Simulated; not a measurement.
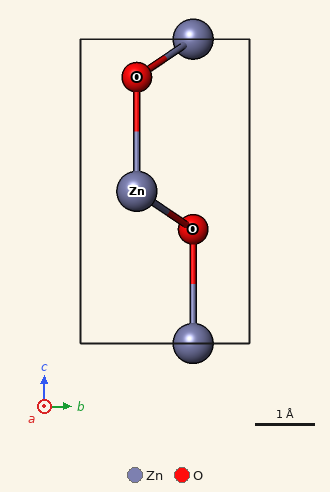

Figure 1. The input geometry (ball-and-stick view of the cell of the calculation, along the a axis). An atom can appear more than once, as a periodic image. Near neighbours in the periodic cell (some may lie outside the picture): Zn has 4 O at 1.96 to 2.04 Å; O has 4 Zn at 1.96 to 2.04 Å.

# ZnO: single-point calculation

ZnO (P6₃mc, 4 atoms in the cell), computed with DFT, PBE, plane waves, PAW, no spin polarisation.

The structure derives from an entry of the Crystallography Open Database. Some settings of this run were made unusual or wrong on purpose.

**Output**
```
band count auto-derived: 25 (N_el = 36.0; filled up to band 18; 22 by the electrons, moments and atoms)
Engine: dft, aarch64-unknown-linux-gnu
Pseudopotentials: kind: paw
Pseudopotential: Zn, paw, valence charge 12, recommended cutoff 420 eV (normal), Zn.paw
Pseudopotential: O, paw, valence charge 6, recommended cutoff 420 eV (normal), O.paw
Functional definition: PBE
  parameter kappa = 0.804
  parameter beta = 0.06672455060314922
  exchange = pbe_x(kappa = kappa, mu = beta*pi^2/3)
  correlation = pbe_c(beta = beta)
Crystal: 4 atoms, lattice volume = 50.822 Å³
Basis set: ecut = 420 eV, 977 PW (Γ), exchange–correlation on 48×48×72 points (8 copies of the dense FFT grid, shifted against one another)
Bands: 25, of which v1, the nominal top of the filled ones, is band 18 counted from 1 (17 counted from 0)
Symmetry: 12 space group operations
Space group: P63mc (ITA 186), of the structure as read, at distance tolerance 3.7e-5 Å
k-points: 30 of 320 (time reversal used)
Non-local potential: Zn, projectors of the file, l = 0: 2, l = 1: 2, l = 2: 3, l = 3: 1
Non-local potential: O, projectors of the file, l = 0: 2, l = 1: 2, l = 2: 1
PAW form: soft (Blöchl's): semilocal exchange-correlation on the pseudo side does not see the compensation charge
PAW one-centre angular grid: Zn, 590 points (default); XC on 64 Gauss nodes
PAW one-centre angular grid: O, 110 points (default); XC on 64 Gauss nodes
Initial density: superposition of atomic densities (neutral atoms: chi_scale 0, normalization atom), corrected by the library's trained network
Initial wavefunctions: pseudopotential atomic-orbital guess
Functional: x = pbe(κ = 0.804, μ = 0.2195149727645171), c = pbe(β = 0.06672455060314922)
SCF iter   1: F=—  HF=-7773.490181 eV  |F-HF|=—  |Δ(HF+E_count)|=         —  Δρ=1.60e-3  dr2=1.15e-3  ethr=1.77e-3  ⟨swp⟩=5.0  Hψ=3045  notcnv=0
preconditioner: auto → LDOS  [metal: Δε(μ)=0.723 eV  Ē_g=14.237 eV  σ=1.200 eV  W_gap=0.48  n_scr=22 (ndim 8)  ℏωp=31.3 eV  f_vac=0.051  D(μ)=0.67/eV (n_scr^D=2)  β→1.0]
SCF iter   2: F=—  HF=-7773.491722 eV  |F-HF|=—  |Δ(HF+E_count)|=   1.54e-3  S|Δr|=    0.00e0  Δρ=1.44e-3  dr2=7.06e-4  ethr=3.20e-6  ⟨swp⟩=2.0  Hψ=1545  notcnv=0
SCF iter   3: F=—  HF=-7773.491555 eV  |F-HF|=—  |Δ(HF+E_count)|=   1.67e-4  S|Δr|=    0.00e0  Δρ=3.10e-4  dr2=3.69e-5  ethr=1.96e-6  ⟨swp⟩=2.0  Hψ=1247  notcnv=0
SCF iter   4: F=—  HF=-7773.491566 eV  |F-HF|=—  |Δ(HF+E_count)|=   1.18e-5  S|Δr|=    0.00e0  Δρ=1.79e-4  dr2=1.09e-5  ethr=1.03e-7  ⟨swp⟩=2.0  Hψ=1193  notcnv=0
SCF iter   5: F=—  HF=-7773.491563 eV  |F-HF|=—  |Δ(HF+E_count)|=   3.13e-6  S|Δr|=    0.00e0  Δρ=4.58e-5  dr2=4.58e-7  ethr=3.03e-8  ⟨swp⟩=2.1  Hψ=1137  notcnv=0
SCF iter   6: F=-7773.491563 eV  HF=-7773.491563 eV  |F-HF|=3.60e-9  |Δ(HF+E_count)|=   6.01e-8  S|Δr|=    0.00e0  Δρ=6.90e-6  dr2=1.47e-8  ethr=2.78e-10  ⟨swp⟩=4.3  Hψ=2580  notcnv=0
SCF 1 converged in 6 iterations: F = -7773.491563 eV  dr2 = 1.47e-8
  greatest PAW one-centre occupation: 0.988 electrons in one spin orbital (limit 2), on the Zn atom at site 0 (counted from 0), in its partial waves of l = 2
```

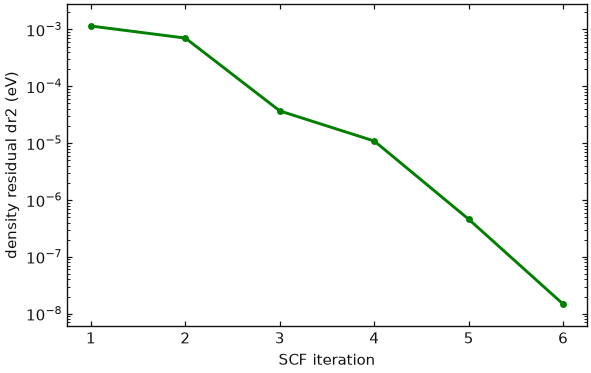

Figure 2. Convergence of the self-consistent field: density residual dr2 against the SCF iteration. The residual falls at every step.

```
SCF converged after 6 iterations
Stability not checked: this state was not tested for a lower state beside it, because cold or Methfessel-Paxton smearing, or corrected tetrahedra, fill the levels in a way that the test cannot read (fill_not_monotonic; see scf.lower_state_search)
Free energy (F): -7773.491563 eV
Harris-Foulkes:  -7773.491563 eV  (|F-HF|=3.60e-9)
Internal energy: -7773.797758 eV  (E = F + TS)
E sigma→0 (E₀):  -7773.568112 eV
Entropy (-TS):   0.306195 eV (76.549 meV/atom)
Fermi energy:    6.507290 eV
Step filling:    the computed levels leave a gap of 0.7354 eV = 0.6 smearing widths at the electron count; against every level under it full and every level over it empty, smearing changes F+E_penalty+E_count by +147.493 meV and its σ→0 estimate by +70.944 meV
--- Per-component energies (eV) ---
  E_band       = 38.209071
  E_kinetic    = 608.393717
  E_local      = -4106.011821  (includes V_loc(G=0)·N_el)
  E_nonlocal   = 1335.137759
  E_hartree    = 1684.630593
  E_xc         = -418.711615
  E_vxc        = -288.153596  (∫ρ·V_xc dr)
  E_paw        = -3980.825713  (= ΣΔE_a)
  E_vpaw       = -880.416782  (= ΣTr[D̂ρ^β])
  E_aug_tail   = 0.004089  (compensation charges beyond the density's cutoff)
  E_ewald      = -2896.414768
  E_smearing   = 0.306195  (= −TS)
  E_closure    = -0.000000  (closes the sum)
  Σ components = -7773.491563   (vs F -7773.491563, Δ=0.00e0)
--- Forces (eV/Å), atoms counted from 1 ---
  atom   1  Zn     0.00000000    -0.00000000    -0.36532161
  atom   2  Zn     0.00000000     0.00000000    -0.36532161
  atom   3  O     -0.00000000     0.00000000     0.36534646
  atom   4  O      0.00000000    -0.00000000     0.36534646
  max |Σ_I F_I| component: 4.97e-5 eV/Å
--- Stress (GPa, compression-positive) ---
       -6.520032      -0.000000       0.000000
        0.000000      -6.520032       0.000000
       -0.000000       0.000000       1.635277
  P = ⅓ Tr σ = -3.8016 GPa (-38.016 kbar)
```

This output came from the following input.

**The input**
```yaml
crystal:
  lattice:
    - [3.35099951, 0.0, 0.0]
    - [-1.67549976, 2.90205071, 0.0]
    - [0.0, 0.0, 5.226]
  atoms:
    - { symbol: Zn, position: [0.33333333, 0.66666667, 0.0] }
    - { symbol: Zn, position: [0.66666667, 0.33333333, 0.5] }
    - { symbol: O, position: [0.33333333, 0.66666667, 0.375] }
    - { symbol: O, position: [0.66666667, 0.33333333, 0.875] }
hamiltonian:
  xc: pbe
  pseudopotentials: { kind: paw }
basis:
  ecutwfc: 420
kpoints:
  mp_grid: { grid: [8, 8, 5] }
scf:
  occupations: { method: methfessel_paxton, width: 1.2 }
  lower_state_search: "off"
  max_iter: 100
output:
  forces: true
  stress: true
```

Run as:
```bash
dft run input.yaml --threads 2 --pin off --max-ram 5120MiB --backend cpu --events-out ev --progress --plain --runs-dir out
```

**Outcome**

| quantity | value |
| --- | --- |
| outcome | converged |
| space group (tolerance 0.01 Å) | P6₃mc (186) |
| electrons treated | 36 |
| free energy | −7773.4916 eV |
| Fermi energy | 6.507 eV |
| pressure | −3.80 GPa |
| largest force (length of the vector) | 0.365 eV/Å |
| hardware | 2 threads of Arm Neoverse V2, 24 GiB of memory available, shared host |
| wall time | 1.7 s (CPU time 3.1 s) |
| peak memory | 0.34 GiB |

**What went wrong**

Some settings of this run were drawn to be unusual or wrong. It converged; results that depend on the unusual settings are not reference values.
